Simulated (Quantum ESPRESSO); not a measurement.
# Run report: YSi, band-structure run

YSi (4 atoms in the cell), computed with Kohn-Sham DFT of a periodic cell, r2SCAN, SG15 PBE 1.2, no spin polarisation (Quantum ESPRESSO 7.5).

The structure derives from a Materials Project entry.

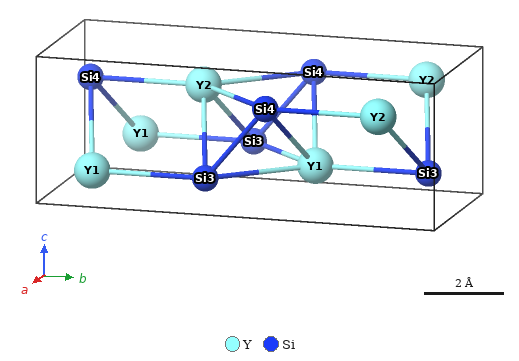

Figure 1. The input geometry (ball-and-stick view of the cell 2 times as large as that of the calculation, set on its symmetry axes, seen slightly off an axis; atoms are numbered from 1 in the order of the input).

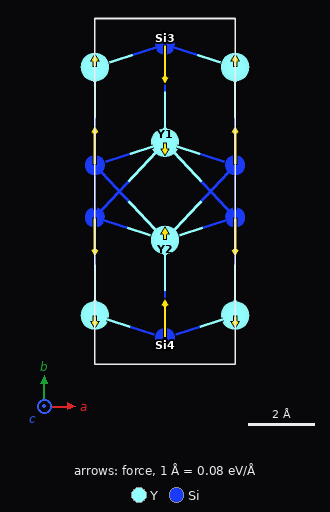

Figure 2. Forces on the atoms as yellow arrows (ball-and-stick view of the cell 2 times as large as that of the calculation, set on its symmetry axes, along the c axis; atoms are numbered from 1 in the order of the input). The largest act on Si3, Si4 (0.10 eV/Å); Y1, Y2 (0.03 eV/Å). The geometry is not a stationary point of this energy.

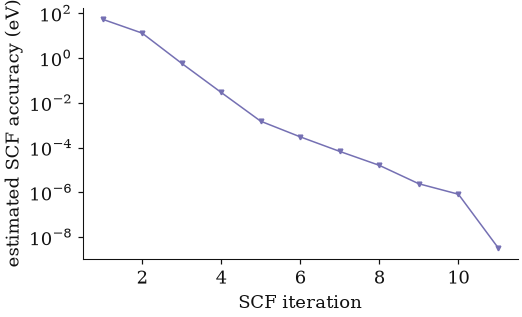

Figure 3. Convergence of the self-consistent field: estimated SCF accuracy against the iteration. The field takes 11 iterations in all.

These pictures come from the run below.

Input file:
```
&CONTROL
  calculation = 'scf'
  prefix = 'pwscf'
  outdir = './tmp'
  pseudo_dir = './pseudo'
  tprnfor = .true.
  tstress = .true.
  disk_io = 'low'
/
&SYSTEM
  ibrav = 0
  celldm(1) = 8
  nat = 4
  ntyp = 2
  ecutwfc = 70
  nbnd = 22
  input_dft = 'r2scan'
  occupations = 'smearing'
  smearing = 'fd'
  degauss = 0.00367493
  nosym = .true.
/
&ELECTRONS
  conv_thr = 1d-08
  electron_maxstep = 120
  mixing_beta = 0.5
/
ATOMIC_SPECIES
Y     88.9058 Y_ONCV_PBE-1.2.upf
Si    28.0850 Si_ONCV_PBE-1.2.upf
CELL_PARAMETERS alat
  0.5062810177385  -1.2481106799941   0.0000000000000
  0.5062810177385   1.2481106799941   0.0000000000000
  0.0000000000000   0.0000000000000   0.9055697366148
ATOMIC_POSITIONS crystal
Y      0.8593721800    0.1406278200    0.2500000000
Y      0.1406278200    0.8593721800    0.7500000000
Si     0.5755238800    0.4244761200    0.2500000000
Si     0.4244761200    0.5755238800    0.7500000000
K_POINTS automatic
7 7 7 0 0 0
```

File pp_density.in:
```
&INPUTPP
  prefix = 'pwscf'
  outdir = './tmp'
  filplot = 'density.dat'
  plot_num = 0
/
&PLOT
  nfile = 1
  filepp(1) = 'density.dat'
  iflag = 3
  output_format = 6
  fileout = 'density.cube'
/
```

File pp_potential.in:
```
&INPUTPP
  prefix = 'pwscf'
  outdir = './tmp'
  filplot = 'potential.dat'
  plot_num = 11
/
&PLOT
  nfile = 1
  filepp(1) = 'potential.dat'
  iflag = 3
  output_format = 6
  fileout = 'potential.cube'
/
```

File pp_elf.in:
```
&INPUTPP
  prefix = 'pwscf'
  outdir = './tmp'
  filplot = 'elf.dat'
  plot_num = 8
/
&PLOT
  nfile = 1
  filepp(1) = 'elf.dat'
  iflag = 3
  output_format = 6
  fileout = 'elf.cube'
/
```

File bands.in:
```
&CONTROL
  calculation = 'bands'
  prefix = 'pwscf'
  outdir = './tmp'
  pseudo_dir = './pseudo'
  disk_io = 'low'
  verbosity = 'high'
/
&SYSTEM
  ibrav = 0
  celldm(1) = 8
  nat = 4
  ntyp = 2
  ecutwfc = 70
  nbnd = 22
  input_dft = 'r2scan'
  occupations = 'smearing'
  smearing = 'fd'
  degauss = 0.00367493
  nosym = .true.
/
&ELECTRONS
  conv_thr = 1d-08
  electron_maxstep = 120
  mixing_beta = 0.5
  diago_full_acc = .true.
  startingwfc = 'random'
/
ATOMIC_SPECIES
Y     88.9058 Y_ONCV_PBE-1.2.upf
Si    28.0850 Si_ONCV_PBE-1.2.upf
CELL_PARAMETERS alat
  0.5062810177385  -1.2481106799941   0.0000000000000
  0.5062810177385   1.2481106799941   0.0000000000000
  0.0000000000000   0.0000000000000   0.9055697366148
ATOMIC_POSITIONS crystal
Y      0.8593721800    0.1406278200    0.2500000000
Y      0.1406278200    0.8593721800    0.7500000000
Si     0.5755238800    0.4244761200    0.2500000000
Si     0.4244761200    0.5755238800    0.7500000000
K_POINTS crystal
60
 0.0000000000  0.0000000000  0.0000000000 1
 0.0582271060  0.0582271060  0.0000000000 1
 0.1164542121  0.1164542121  0.0000000000 1
 0.1746813181  0.1746813181  0.0000000000 1
 0.2329084241  0.2329084241  0.0000000000 1
 0.2911355301  0.2911355301  0.0000000000 1
 0.0000000000  0.5000000000  0.0000000000 1
 0.0000000000  0.5000000000  0.1000000000 1
 0.0000000000  0.5000000000  0.2000000000 1
 0.0000000000  0.5000000000  0.3000000000 1
 0.0000000000  0.5000000000  0.4000000000 1
 0.0000000000  0.5000000000  0.5000000000 1
 0.1455677651  0.3955677651  0.5000000000 1
 0.2911355301  0.2911355301  0.5000000000 1
 0.2426129418  0.2426129418  0.5000000000 1
 0.1940903534  0.1940903534  0.5000000000 1
 0.1455677651  0.1455677651  0.5000000000 1
 0.0970451767  0.0970451767  0.5000000000 1
 0.0485225884  0.0485225884  0.5000000000 1
 0.0000000000  0.0000000000  0.5000000000 1
 0.0000000000  0.0000000000  0.4166666667 1
 0.0000000000  0.0000000000  0.3333333333 1
 0.0000000000  0.0000000000  0.2500000000 1
 0.0000000000  0.0000000000  0.1666666667 1
 0.0000000000  0.0000000000  0.0833333333 1
 0.0000000000  0.0000000000  0.0000000000 1
-0.1250000000  0.1250000000  0.0000000000 1
-0.2500000000  0.2500000000  0.0000000000 1
-0.3750000000  0.3750000000  0.0000000000 1
-0.5000000000  0.5000000000  0.0000000000 1
-0.4477838825  0.5522161175  0.0000000000 1
-0.3955677651  0.6044322349  0.0000000000 1
-0.3433516476  0.6566483524  0.0000000000 1
-0.2911355301  0.7088644699  0.0000000000 1
-0.2911355301  0.7088644699  0.0714285714 1
-0.2911355301  0.7088644699  0.1428571429 1
-0.2911355301  0.7088644699  0.2142857143 1
-0.2911355301  0.7088644699  0.2857142857 1
-0.2911355301  0.7088644699  0.3571428571 1
-0.2911355301  0.7088644699  0.4285714286 1
-0.2911355301  0.7088644699  0.5000000000 1
-0.3329084241  0.6670915759  0.5000000000 1
-0.3746813181  0.6253186819  0.5000000000 1
-0.4164542121  0.5835457879  0.5000000000 1
-0.4582271060  0.5417728940  0.5000000000 1
-0.5000000000  0.5000000000  0.5000000000 1
-0.5000000000  0.5000000000  0.4375000000 1
-0.5000000000  0.5000000000  0.3750000000 1
-0.5000000000  0.5000000000  0.3125000000 1
-0.5000000000  0.5000000000  0.2500000000 1
-0.5000000000  0.5000000000  0.1875000000 1
-0.5000000000  0.5000000000  0.1250000000 1
-0.5000000000  0.5000000000  0.0625000000 1
-0.5000000000  0.5000000000  0.0000000000 1
 0.0000000000  0.0000000000  0.5000000000 1
-0.1000000000  0.1000000000  0.5000000000 1
-0.2000000000  0.2000000000  0.5000000000 1
-0.3000000000  0.3000000000  0.5000000000 1
-0.4000000000  0.4000000000  0.5000000000 1
-0.5000000000  0.5000000000  0.5000000000 1
```

Run as:
```bash
OMP_NUM_THREADS=1 mpirun -n 2 pw.x -nk 2 -in pw.in > pw.out
OMP_NUM_THREADS=1 mpirun -n 1 pp.x -in pp_density.in > pp_density.out
OMP_NUM_THREADS=1 mpirun -n 1 pp.x -in pp_potential.in > pp_potential.out
OMP_NUM_THREADS=1 mpirun -n 1 pp.x -in pp_elf.in > pp_elf.out
OMP_NUM_THREADS=1 mpirun -n 2 pw.x -nk 2 -in bands.in > bands.out
```

The program's output:
```
This program is part of the open-source Quantum ESPRESSO suite
     for quantum simulation of materials; please cite
         "P. Giannozzi et al., J. Phys.:Condens. Matter 21 395502 (2009);
         "P. Giannozzi et al., J. Phys.:Condens. Matter 29 465901 (2017);
         "P. Giannozzi et al., J. Chem. Phys. 152 154105 (2020);
          URL
     in publications or presentations arising from this work. More details at

     IMPORTANT: XC functional enforced from input :
     Exchange-correlation= R2SCAN
                           (   0   0   0   0   0 497 498)
     Any further DFT definition will be discarded
     Please, verify this is what you really want

     K-points division:     npool     =       2
     Subspace diagonalization in iterative solution of the eigenvalue problem:
     a serial algorithm will be used

     G-vector sticks info
     --------------------
     sticks:   dense  smooth     PW     G-vecs:    dense   smooth      PW
     Sum        1801    1801    531                46407    46407    7523

     Using Slab Decomposition

     bravais-lattice index     =            0
     lattice parameter (alat)  =       8.0000  a.u.
     unit-cell volume          =     585.9582 (a.u.)^3
     number of atoms/cell      =            4
     number of atomic types    =            2
     number of electrons       =        30.00
     number of Kohn-Sham states=           22
     kinetic-energy cutoff     =      70.0000  Ry
     charge density cutoff     =     280.0000  Ry
     scf convergence threshold =      1.0E-08
     mixing beta               =       0.5000
     number of iterations used =            8  plain     mixing
     Exchange-correlation= R2SCAN
                           (   0   0   0   0   0 497 498)

     celldm(1)=   8.000000  celldm(2)=   0.000000  celldm(3)=   0.000000
     celldm(4)=   0.000000  celldm(5)=   0.000000  celldm(6)=   0.000000

     crystal axes: (cart. coord. in units of alat)
               a(1) = (   0.506281  -1.248111   0.000000 )
               a(2) = (   0.506281   1.248111   0.000000 )
               a(3) = (   0.000000   0.000000   0.905570 )

     reciprocal axes: (cart. coord. in units 2 pi/alat)
               b(1) = (  0.987594 -0.400605  0.000000 )
               b(2) = (  0.987594  0.400605 -0.000000 )
               b(3) = ( -0.000000  0.000000  1.104277 )

     PseudoPot. # 1 for Y  read from file:
     Y_ONCV_PBE-1.2.upf
     Pseudo is Norm-conserving, Zval = 11.0
     Generated using ONCVPSP code by D. R. Hamann
     Using radial grid of  602 points,  6 beta functions with:
                l(1) =   0
                l(2) =   0
                l(3) =   1
                l(4) =   1
                l(5) =   2
                l(6) =   2

     PseudoPot. # 2 for Si read from file:
     Si_ONCV_PBE-1.2.upf
     Pseudo is Norm-conserving, Zval =  4.0
     Generated using ONCVPSP code by D. R. Hamann
     Using radial grid of  602 points,  4 beta functions with:
                l(1) =   0
                l(2) =   0
                l(3) =   1
                l(4) =   1

     atomic species   valence    mass     pseudopotential
     Y                11.00    88.90580     Y ( 1.00)
     Si                4.00    28.08500     Si( 1.00)

     No symmetry found

   Cartesian axes

     site n.     atom                  positions (alat units)
         1        Y      tau(   1) = (   0.5062810  -0.8970725   0.2263924  )
         2        Y      tau(   2) = (   0.5062810   0.8970725   0.6791773  )
         3        Si     tau(   3) = (   0.5062810  -0.1885243   0.2263924  )
         4        Si     tau(   4) = (   0.5062810   0.1885243   0.6791773  )

     number of k points=   172  Fermi-Dirac smearing, width (Ry)=  0.0037

     Number of k-points >= 100: set verbosity='high' to print them.

     Dense  grid:    46407 G-vectors     FFT dimensions: (  60,  60,  40)

     WARNING: libxc functional with ID  497 depends
      on external parameters: check the user_guide of
      QE if you need to modify them or to check their
      default values.

     WARNING: libxc functional with ID  498 depends
      on external parameters: check the user_guide of
      QE if you need to modify them or to check their
      default values.

     Initial potential from superposition of free atoms

     starting charge      29.4885, renormalised to      30.0000
     Starting wfcs are random

     Self-consistent Calculation

     iteration #  1     ecut=    70.00 Ry     beta= 0.50
     Davidson diagonalization with overlap
     ethr =  1.00E-02,  avg # of iterations =  9.5

     total energy              =    -170.35484429 Ry
     estimated scf accuracy    <       4.00504596 Ry

     iteration #  2     ecut=    70.00 Ry     beta= 0.50
     Davidson diagonalization with overlap
     ethr =  1.00E-02,  avg # of iterations =  1.0

     total energy              =    -170.45714956 Ry
     estimated scf accuracy    <       0.93759697 Ry

     iteration #  3     ecut=    70.00 Ry     beta= 0.50
     Davidson diagonalization with overlap
     ethr =  3.13E-03,  avg # of iterations =  1.0

     total energy              =    -170.47182577 Ry
     estimated scf accuracy    <       0.04244025 Ry

     iteration #  4     ecut=    70.00 Ry     beta= 0.50
     Davidson diagonalization with overlap
     ethr =  1.41E-04,  avg # of iterations =  6.8

     total energy              =    -170.48015595 Ry
     estimated scf accuracy    <       0.00213348 Ry

     iteration #  5     ecut=    70.00 Ry     beta= 0.50
     Davidson diagonalization with overlap
     c_bands:  1 eigenvalues not converged
     ethr =  7.11E-06,  avg # of iterations =  8.7

     total energy              =    -170.48057139 Ry
     estimated scf accuracy    <       0.00010916 Ry

     iteration #  6     ecut=    70.00 Ry     beta= 0.50
     Davidson diagonalization with overlap
     ethr =  3.64E-07,  avg # of iterations =  3.7

     total energy              =    -170.48059292 Ry
     estimated scf accuracy    <       0.00002183 Ry

     iteration #  7     ecut=    70.00 Ry     beta= 0.50
     Davidson diagonalization with overlap
     ethr =  7.28E-08,  avg # of iterations =  2.4

     total energy              =    -170.48059759 Ry
     estimated scf accuracy    <       0.00000495 Ry

     iteration #  8     ecut=    70.00 Ry     beta= 0.50
     Davidson diagonalization with overlap
     ethr =  1.65E-08,  avg # of iterations =  1.9

     total energy              =    -170.48059755 Ry
     estimated scf accuracy    <       0.00000120 Ry

     iteration #  9     ecut=    70.00 Ry     beta= 0.50
     Davidson diagonalization with overlap
     ethr =  4.01E-09,  avg # of iterations =  2.8

     total energy              =    -170.48059788 Ry
     estimated scf accuracy    <       0.00000018 Ry

     iteration # 10     ecut=    70.00 Ry     beta= 0.50
     Davidson diagonalization with overlap
     ethr =  5.98E-10,  avg # of iterations =  1.9

     total energy              =    -170.48059788 Ry
     estimated scf accuracy    <       0.00000006 Ry

     iteration # 11     ecut=    70.00 Ry     beta= 0.50
     Davidson diagonalization with overlap
     ethr =  2.00E-10,  avg # of iterations =  2.6

     End of self-consistent calculation

     Number of k-points >= 100: set verbosity='high' to print the bands.

     the Fermi energy is    10.7165 ev

!    total energy              =    -170.48059789 Ry
     estimated scf accuracy    <          2.5E-10 Ry
     smearing contrib. (-TS)   =      -0.00150708 Ry
     internal energy E=F+TS    =    -170.47909080 Ry

     The total energy is F=E-TS. E is the sum of the following terms:
     one-electron contribution =     -33.89631488 Ry
     hartree contribution      =      27.00289286 Ry
     xc contribution           =     -25.33320513 Ry
     ewald contribution        =    -138.25246365 Ry

     convergence has been achieved in  11 iterations

     Forces acting on atoms (cartesian axes, Ry/au):

     atom    1 type  1   force =    -0.00000018   -0.00132781    0.00000005
     atom    2 type  1   force =     0.00000003    0.00132783   -0.00000009
     atom    3 type  2   force =    -0.00000009   -0.00387673   -0.00000005
     atom    4 type  2   force =     0.00000024    0.00387671    0.00000009

     Total force =     0.005795     Total SCF correction =     0.000006

     Computing stress (Cartesian axis) and pressure

          total   stress  (Ry/bohr**3)                   (kbar)     P=        3.68
   0.00001029   0.00000000  -0.00000000            1.51        0.00       -0.00
   0.00000000   0.00001121  -0.00000000            0.00        1.65       -0.00
  -0.00000000  -0.00000000   0.00005364           -0.00       -0.00        7.89

=------------------------------------------------------------------------------=
   JOB DONE.
=------------------------------------------------------------------------------=
```

File pp_density.out:
```
This program is part of the open-source Quantum ESPRESSO suite
     for quantum simulation of materials; please cite
         "P. Giannozzi et al., J. Phys.:Condens. Matter 21 395502 (2009);
         "P. Giannozzi et al., J. Phys.:Condens. Matter 29 465901 (2017);
         "P. Giannozzi et al., J. Chem. Phys. 152 154105 (2020);
          URL
     in publications or presentations arising from this work. More details at

     ./tmp/pwscf.save/

     WARNING: libxc functional with ID  497 depends
      on external parameters: check the user_guide of
      QE if you need to modify them or to check their
      default values.

     WARNING: libxc functional with ID  498 depends
      on external parameters: check the user_guide of
      QE if you need to modify them or to check their
      default values.

     IMPORTANT: XC functional enforced from input :
     Exchange-correlation= R2SCAN
                           (   0   0   0   0   0 497 498)
     Any further DFT definition will be discarded
     Please, verify this is what you really want

     G-vector sticks info
     --------------------
     sticks:   dense  smooth     PW     G-vecs:    dense   smooth      PW
     Sum        1801    1801    531                46407    46407    7523

     Using Slab Decomposition

     Reading meta-gga kinetic term

     Calling punch_plot, plot_num =   0
     Writing data to file  density.dat
     Reading data from file  density.dat

     Writing data to be plotted to file density.cube
     Plot Type: 3D                     Output format: Gaussian cube

=------------------------------------------------------------------------------=
   JOB DONE.
=------------------------------------------------------------------------------=
```

File pp_potential.out:
```
This program is part of the open-source Quantum ESPRESSO suite
     for quantum simulation of materials; please cite
         "P. Giannozzi et al., J. Phys.:Condens. Matter 21 395502 (2009);
         "P. Giannozzi et al., J. Phys.:Condens. Matter 29 465901 (2017);
         "P. Giannozzi et al., J. Chem. Phys. 152 154105 (2020);
          URL
     in publications or presentations arising from this work. More details at

     ./tmp/pwscf.save/

     WARNING: libxc functional with ID  497 depends
      on external parameters: check the user_guide of
      QE if you need to modify them or to check their
      default values.

     WARNING: libxc functional with ID  498 depends
      on external parameters: check the user_guide of
      QE if you need to modify them or to check their
      default values.

     IMPORTANT: XC functional enforced from input :
     Exchange-correlation= R2SCAN
                           (   0   0   0   0   0 497 498)
     Any further DFT definition will be discarded
     Please, verify this is what you really want

     G-vector sticks info
     --------------------
     sticks:   dense  smooth     PW     G-vecs:    dense   smooth      PW
     Sum        1801    1801    531                46407    46407    7523

     Using Slab Decomposition

     Reading meta-gga kinetic term

     Calling punch_plot, plot_num =  11
     Writing data to file  potential.dat
     Reading data from file  potential.dat

     Writing data to be plotted to file potential.cube
     Plot Type: 3D                     Output format: Gaussian cube

=------------------------------------------------------------------------------=
   JOB DONE.
=------------------------------------------------------------------------------=
```

File pp_elf.out:
```
This program is part of the open-source Quantum ESPRESSO suite
     for quantum simulation of materials; please cite
         "P. Giannozzi et al., J. Phys.:Condens. Matter 21 395502 (2009);
         "P. Giannozzi et al., J. Phys.:Condens. Matter 29 465901 (2017);
         "P. Giannozzi et al., J. Chem. Phys. 152 154105 (2020);
          URL
     in publications or presentations arising from this work. More details at

     ./tmp/pwscf.save/

     WARNING: libxc functional with ID  497 depends
      on external parameters: check the user_guide of
      QE if you need to modify them or to check their
      default values.

     WARNING: libxc functional with ID  498 depends
      on external parameters: check the user_guide of
      QE if you need to modify them or to check their
      default values.

     IMPORTANT: XC functional enforced from input :
     Exchange-correlation= R2SCAN
                           (   0   0   0   0   0 497 498)
     Any further DFT definition will be discarded
     Please, verify this is what you really want

     G-vector sticks info
     --------------------
     sticks:   dense  smooth     PW     G-vecs:    dense   smooth      PW
     Sum        1801    1801    531                46407    46407    7523

     Using Slab Decomposition

     Reading meta-gga kinetic term

     Calling punch_plot, plot_num =   8
     Message from routine do_elf_kin:
     elf/kin + US not fully implemented
     Writing data to file  elf.dat
     Reading data from file  elf.dat

     Writing data to be plotted to file elf.cube
     Plot Type: 3D                     Output format: Gaussian cube

=------------------------------------------------------------------------------=
   JOB DONE.
=------------------------------------------------------------------------------=
```

Summary:

| quantity | value |
| --- | --- |
| outcome | converged |
| space group (tolerance 0.01 Å) | Cmcm (63) |
| electrons treated | 30 |
| free energy | −2319.5067 eV |
| Fermi energy of the self-consistent step | 10.717 eV |
| gap on the k-point mesh | none (metallic) |
| pressure | 0.37 GPa |
| largest force (length of the vector) | 0.100 eV/Å |
| hardware | 2 threads of Arm Neoverse V1, 24 GiB of memory available, shared host |
| wall time | 18 min (CPU time 35 min) |
| peak memory | 0.58 GiB |

Remarks:

Further notes kept with the run: potentials made for another functional. Notes on the run: eigenvalues not converged. Points of doubt noted for this run: potentials made for another functional.
